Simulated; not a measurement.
# Br_P (+1) in a 54-atom cell of BP (F-43m), part 2 of 2

Wanted: the geometry of Br_P at charge +1 in BP (F-43m), and the states that it brings. We take a cell of 54 host atoms with 1 P taken out and 1 Br put in.

Plane-wave PAW DFT, r2SCAN; relaxation and single points of a defect supercell at fixed charge in a uniform background.

So far: The starting structure; Geometry, r2SCAN.

## Step 2: Geometry, r2SCAN (continued)

Level of this step: plane-wave PAW DFT, r2SCAN; relaxation of all atoms of a defect supercell at fixed charge in a uniform background; PAW set soft_1.

Step by step:

```tsv
step	energy less that of the first step (eV)	largest force component (eV/Å)
1	0.0000	2.4223
2	-2.0700	1.2251
3	-2.6985	0.2681
4	-2.7108	0.2481
5	-2.7203	0.0302
6	-2.7206	0.0238
7	-2.7207	0.0062
```

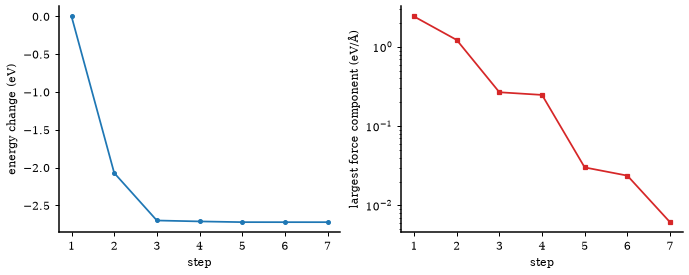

Energy and largest force along the relaxation.

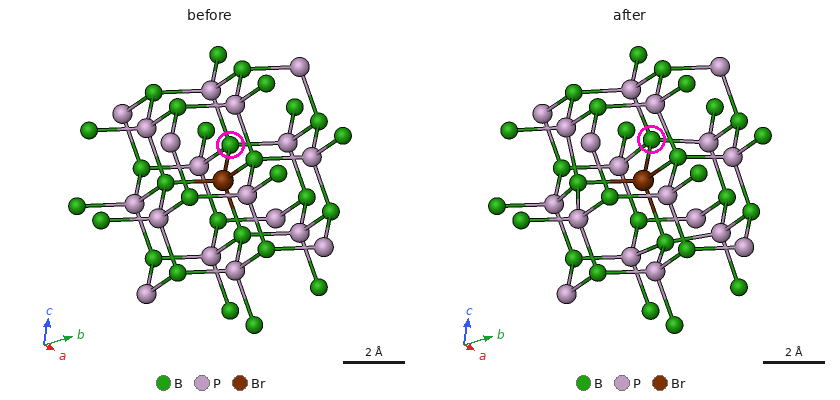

Before and after: the atoms that start within 5 Å of the centre. B17, which moves most, is ringed if it is among them.

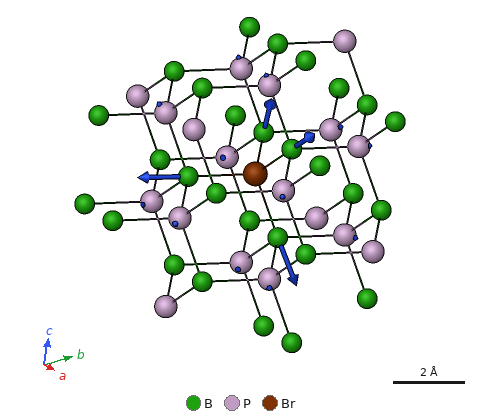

Displacements in the relaxation from the typed sites near the centre, exaggerated, the mean shift taken out; the longest in the cell stands for 0.28 Å.

The atoms that moved most (Å, from the sites as typed, ahead of the random displacement, the mean shift of all atoms taken out):

```tsv
atom	dx	dy	dz	length
B17	0.171	-0.154	-0.154	0.277
B29	-0.151	0.168	-0.151	0.272
B33	-0.151	-0.151	0.168	0.272
B35	0.124	0.124	0.125	0.215
P22	-0.021	0.022	0.010	0.032
P26	-0.021	0.010	0.022	0.032
P52	0.022	-0.021	0.010	0.032
P48	0.022	0.010	-0.021	0.032
```

The largest force component ends at 0.0062 eV/Å, within the tolerance of 0.02 eV/Å. The energy fell by 2.72 eV, counted from the randomly displaced start.

Neighbours of Br10 at the end:

```tsv
atom	distance (Å)
B35	2.176
B29	2.236
B33	2.236
B17	2.244
P28	3.226
P12	3.228
P16	3.228
P22	3.237
P26	3.237
P6	3.238
P14	3.238
P4	3.238
P8	3.238
P48	3.240
P52	3.240
P46	3.240
```

## Step 3: Levels and charges at this geometry

This run also reports how far each state near the gap is spread, and the spin density at the nuclei.

Contents of qp1_M1.point/input.yaml:

```yaml
crystal:
  checkpoint: "../qp1_M1.relax.run"
  host: checkpoint
total_charge: 1
basis:
  ecutwfc: 500
  xc_grid: 2
hamiltonian:
  xc: r2scan
  pseudopotentials: { kind: paw, paw: { folder: soft_1 } }
kpoints:
  mp_grid: { grid: [2, 2, 2], shift: [0.5, 0.5, 0.5] }
magnetization:
  spin_polarized: true
  initial_magnetization: 1
  spin_locking: { lock_magnetization: hard }
scf:
  occupations: { method: fixed }
  max_iter: 100
output:
  forces: true
  eigenvalues: true
  charged_corrections:
    epsilon: 9.31
    static_epsilon: 9.42
    defect_position: [0.25, 0.583333, 0.583333]
  eigenstates: { localisation: true }
  populations: true
  efg: {}
checkpoint:
  read: "../qp1_M1.relax.run"
  write: "../qp1_M1.point.run"
  compress: false
  write_wavefunctions: false
  write_every: 100000
```

Run with:

```console
$ dft run input.yaml --threads 4 --pin off --max-ram 7536MiB --backend cpu --events-out ev --progress --plain --runs-dir out
```

Numbers of over 12 decimals in the logs are rounded to 6 here.

The log of the run:

```text
[...]
crystal.checkpoint: the structure is that of <dir>, a `relax` run, at its step 7: its result, under r2scan at a charge of 1 e; 54 atoms read, 0 with a starting moment; crystal.structure_sha256 for this input is
[...]
Crystal: 54 atoms, lattice volume = 630.129 Å³
Basis set: ecut = 500 eV, 16049 PW (Γ), exchange–correlation on 144×144×144 points (8 copies of the dense FFT grid, shifted against one another)
Bands: 163, of which v1, the nominal top of the filled ones, is band 109 counted from 1 (108 counted from 0)
Symmetry: 1 space group operations
[...]
k-points: 4 of 8 (time reversal used)
[...]
Stability of the state it starts from, as read at its close in the collinear treatment: not read, because the mixer in use, unlike msr1, does not test its closes by its own steps (another_mixer); its run was given moments
Starting moments: Σ|m| = 1 μB on 54 of 54 sites; this step starts from the density that it was given
[...]
SCF iter   1: F=—  HF=-26789.088179 eV  |F-HF|=—  |Δ(HF+E_count)|=         —  Δρ=4.48e-7 (↑4.48e-7 ↓4.43e-7)  dr2=5.12e-9  dr2_τ=2.16e-11  dr2_m=2.83e-12  M=1.000 μB ∫|m|=1.099 μB  β_m=1.20  ethr=7.51e-12  ⟨swp⟩=3.1  Hψ=3077  notcnv=0
[...]
SCF iter   2: F=-26789.088179 eV  HF=-26789.088179 eV  |F-HF|=4.91e-10  |Δ(HF+E_count)|=  4.95e-10  Δρ=3.40e-7 (↑3.40e-7 ↓3.40e-7)  dr2=2.99e-9  dr2_τ=1.29e-11  dr2_m=2.53e-13  M=1.000 μB ∫|m|=1.099 μB  ethr=2.36e-12  ⟨swp⟩=2.0  Hψ=1977  notcnv=0
SCF 1 converged in 2 iterations: F = -26789.088179 eV  dr2 = 2.99e-9
[...]
this state was not tested for a lower state beside it, because the mixer in use, unlike msr1, does not test its closes by its own steps (another_mixer; see scf.mixing.algorithm and scf.lower_state_search)
SCF converged after 2 iterations
Magnetization: 1.0000 μB (109.0000 up, 108.0000 down)
Absolute magnetization: 1.1026 μB (∫|ρ↑−ρ↓|, with the PAW one-centre terms)
[...]
Per-site moments (μB) at R_I (Å): [(0.00111171, 0.808580), (0.0011972, 0.809761), (0.00487225, 0.808736), [... 51 left out ...]
Free energy (F): -26789.088179 eV
[...]
Internal energy: -26789.088179 eV  (E = F + TS)
E sigma→0 (E₀):  -26789.088179 eV
Fermi energy:    10.500495 (↑ 10.548181, ↓ 8.994435) eV
[...]
--- Forces (eV/Å), atoms counted from 1 ---
  atom   1  B     -0.00037163     0.00038229     0.00111747
  atom   2  P      0.00072956    -0.00006575     0.00126228
  [... 1 atom left out ...]
  atom   4  P     -0.00127071     0.00024043    -0.00039266
  [... 3 atoms left out ...]
  atom   8  P     -0.00157367     0.00008681     0.00028567
  [... 1 atom left out ...]
  atom  10  Br     0.00548471    -0.00370975    -0.00285669
  [... 1 atom left out ...]
  atom  12  P      0.00077751     0.00038133     0.00178827
  [... 4 atoms left out ...]
  atom  17  B     -0.00510305     0.00613982     0.00544302
  [... 10 atoms left out ...]
  atom  28  P      0.00004320    -0.00095054     0.00006794
  atom  29  B     -0.00202771     0.00535943    -0.00404206
  [... 3 atoms left out ...]
  atom  33  B     -0.00303938    -0.00413904     0.00422518
  [... 1 atom left out ...]
  atom  35  B      0.00128075     0.00133071    -0.00052369
  [... 10 atoms left out ...]
  atom  46  P     -0.00142654    -0.00293492    -0.00413960
  [... 8 atoms left out ...]
  max |Σ_I F_I| component: 3.15e-3 eV/Å
--- PAW observables at the nuclei: V_zz in 10²¹ V/m², potentials from the cell's mean, atoms counted from 1 ---
  [... 6 lines on atoms farther from the defect left out ...]
  atom   4  P  V_zz =    +0.875385   η = 0.2633   by run symmetry: allowed
            electrostatic potential = -1495.253042 V   contact ρ = 16083.805518 e/Å³   contact ρ_s (e/Å³): all electrons -0.004361, valence +0.000546
  [... 6 lines on atoms farther from the defect left out ...]
  atom   8  P  V_zz =    +0.875936   η = 0.2639   by run symmetry: allowed
[...]
atom  10  Br V_zz =    +4.272428   η = 0.1485   by run symmetry: allowed
[...]
atom  12  P  V_zz =    +0.960472   η = 0.0322   by run symmetry: allowed
[...]
atom  17  B  V_zz =    +2.458071   η = 0.0611   by run symmetry: allowed
[...]
atom  28  P  V_zz =    +0.952622   η = 0.0123   by run symmetry: allowed
[...]
atom  29  B  V_zz =    +2.463494   η = 0.0616   by run symmetry: allowed
[...]
atom  33  B  V_zz =    +2.463466   η = 0.0618   by run symmetry: allowed
[...]
atom  35  B  V_zz =    +2.719204   η = 0.0013   by run symmetry: allowed
[...]
atom  46  P  V_zz =    +0.846741   η = 0.2803   by run symmetry: allowed
[...]
--- Charged-cell corrections in eV (Makov–Payne, q = +1.000 e, ε = 9.310 of the electrons, 9.420 with the ions) ---
[...]
E_corr1          = +0.260537  (monopole, q²α_M/2εL)
  F Makov-Payne    = n/a  (the rows are of the electrons' constant alone; dft place-levels tells what screens the charge)
[...]
--- Band table (eV; the first three rows and the last of 8) ---
[...]
[... further k-points left out ...]
--- Löwdin populations: 54 sites ---
  site symbol       q [e]    m [muB]
     0      B      3.6265     0.0030
     1      P      4.2866     0.0036
  [... 1 atom left out ...]
     3      P      4.2822    -0.0026
  [... 3 atoms left out ...]
     7      P      4.2822    -0.0026
  [... 1 atom left out ...]
     9     Br      6.3476     0.0422
  [... 1 atom left out ...]
    11      P      4.2796     0.0012
  [... 4 atoms left out ...]
    16      B      3.5241     0.1837
  [... 10 atoms left out ...]
    27      P      4.2793     0.0012
    28      B      3.5236     0.1770
  [... 3 atoms left out ...]
    32      B      3.5236     0.1770
  [... 1 atom left out ...]
    34      B      3.4982     0.0665
  [... 10 atoms left out ...]
    45      P      4.2819    -0.0030
  [... 8 atoms left out ...]
  spilling = 0.008501 (of n_electrons = 217.000000)
```

The job ended after 55 s (4 threads of Arm Neoverse V1, shared host; peak memory 3 GiB).

From eigenstates.tsv, first k-point; energies on the run's zero. The participation number counts the atoms that a state is spread over, of 54; bands count from 0.

```tsv
spin	band	energy (eV)	occupation	participation	largest share on	share
down	102	7.761	1.00	46.2	B5	0.03
down	103	8.068	1.00	51.8	B1	0.03
down	104	8.069	1.00	51.8	B27	0.03
down	105	8.247	1.00	49.7	B9	0.03
down	106	8.994	1.00	51.2	B9	0.03
down	107	8.994	1.00	51.3	B9	0.03
down	108	10.453	0.00	19.8	B17	0.11
down	109	11.070	0.00	44.8	B17	0.07
down	110	11.072	0.00	45.2	B29	0.05
down	111	11.127	0.00	31.5	B35	0.10
down	112	11.422	0.00	46.9	B17	0.05
up	103	8.055	1.00	51.8	B1	0.03
up	104	8.055	1.00	51.8	B27	0.03
up	105	8.227	1.00	49.5	B9	0.03
up	106	8.982	1.00	51.2	B9	0.03
up	107	8.982	1.00	51.3	B9	0.03
up	108	10.053	1.00	15.1	B17	0.13
up	109	10.920	0.00	29.4	B17	0.11
up	110	10.929	0.00	30.1	Br10	0.08
up	111	11.046	0.00	28.0	B35	0.12
up	112	11.353	0.00	46.8	B17	0.05
up	113	11.355	0.00	46.7	B33	0.04
```

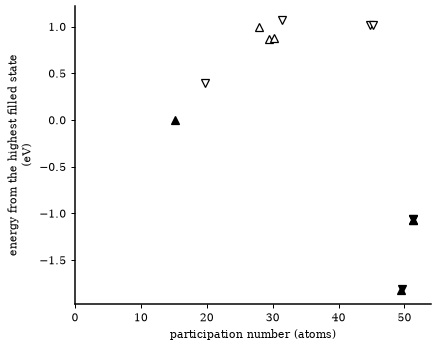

States next to the filling edge at the first k-point: energy against spread. Filled marks are occupied, open marks empty; triangles up and down are the spins.

Valence electrons by atom (Löwdin), nearest atoms first, with the excess over far atoms of the same element, which can also hold differences between inequivalent host sites (the log counts sites from 0):

```tsv
atom	distance from the centre (Å)	electrons	excess
Br10	0.01	6.348	-
B35	2.19	3.498	-0.125
B29	2.23	3.524	-0.100
B33	2.23	3.524	-0.100
B17	2.24	3.524	-0.099
P4	3.23	4.282	-0.004
P8	3.23	4.282	-0.004
P46	3.23	4.282	-0.004
```

The largest moments in the atoms' spheres: B17 0.08, B29 0.07, B33 0.07, Br10 0.03, B35 0.03, B41 0.01 μB.

Isotropic hyperfine couplings from the contact spin densities (Fermi contact term with core polarisation, no dipolar part), the largest:

```tsv
atom	isotope	distance from the centre (Å)	contact spin density (e/Å³)	A (MHz)
Br10	79Br	0.01	14.5	2417.8
B17	11B	2.24	0.265	56.3
B29	11B	2.23	0.260	55.2
B33	11B	2.23	0.260	55.2
P36	31P	5.55	0.151	40.5
P38	31P	5.55	0.0870	23.4
P34	31P	5.55	0.0824	22.1
P30	31P	5.55	0.0823	22.1
P18	31P	5.55	0.0816	21.9
B41	11B	4.94	0.101	21.4
```

From the caveats of place-levels on the r2SCAN run of this state at a 2×2×2 shifted mesh, each cut to its opening words:

- charge +1 (1 μB): it parts from the run at its places by a charge that spreads by about 2.1 Å along one vector (1.4 Å or more is wide), by its potential at epsilon 9.31, taken [...]
- charge +1 (1 μB): its alignment with the host at atomic sites is doubtful: the mean over the far sites moves by -0.0561 eV from their farther parts to their nearer, more than [...]
- charge +1 (1 μB): flagged: stability check not made

## Step 4: Summary of results

```yaml
charge: +1
total_moment: 1.00 μB, locked in the input
energy_gained_in_the_first_finished_relaxation_of_this_state_as_set_up: 2.72 eV, from the randomly displaced start
largest_displacement_from_the_ideal_sites: 0.28 Å
neighbours_of_br10: B 2.18, B 2.24, B 2.24, B 2.24, P 3.23, P 3.23, P 3.23, P 3.24, P 3.24, P 3.24, P 3.24, P 3.24, P 3.24, P 3.24 Å
move_of_br10_off_its_site: 0.00 Å
states_at_the_filling_edge: highest filled above lowest empty
```

In words: At charge +1 the cell relaxes by 2.72 eV from its start (a figure that depends in part on that start) in its first finished relaxation; after the last one (r2SCAN) atoms stand up to 0.28 Å from the ideal sites. place-levels (r2SCAN) holds charge +1 at 1 μB, and puts (+2/+1) at 0.48 eV and (+1/0) at 1.09 eV above the valence top, with a gap of 1.41 eV. The energy fell by 2.721 eV from the randomly displaced start; against the sites as typed, B17 ends farthest off, by 0.28 Å, once the mean shift is taken out. Against a neutral run at the same places, place-levels reads the difference in charge as wide (2.11 Å where it is widest against the cell, wide from 1.36 Å); the carrier so read can be that of either run. Under r2SCAN at a 2×2×2 shifted mesh, the highest filled level lies above the lowest empty one, over k-points or spin channels, which fixed occupations don't describe. Under r2SCAN the spin or a carrier reads as spread out; as far as it is, those hyperfine couplings shrink as the cell grows and aren't those of a centre alone. Keep in mind: r2SCAN makes the gap too small and tends to spread out bound carriers.

[Logs are printed without paths, hosts, clocks, repeated set-up lines and the standing remarks that a program may print on its own settings, such as how far it seeks lower states.]

[Hosts, paths, dates, database ids (printed as entryN), source tags and the programs' standing remarks are cut or masked in the printed files.]

[A defect's name tells the site on which it was built; relaxed atoms can leave that site.]

[For some hosts the program warned that the k-mesh of the response run may be too coarse for force constants and the static dielectric constant; such warnings are not shown here.]
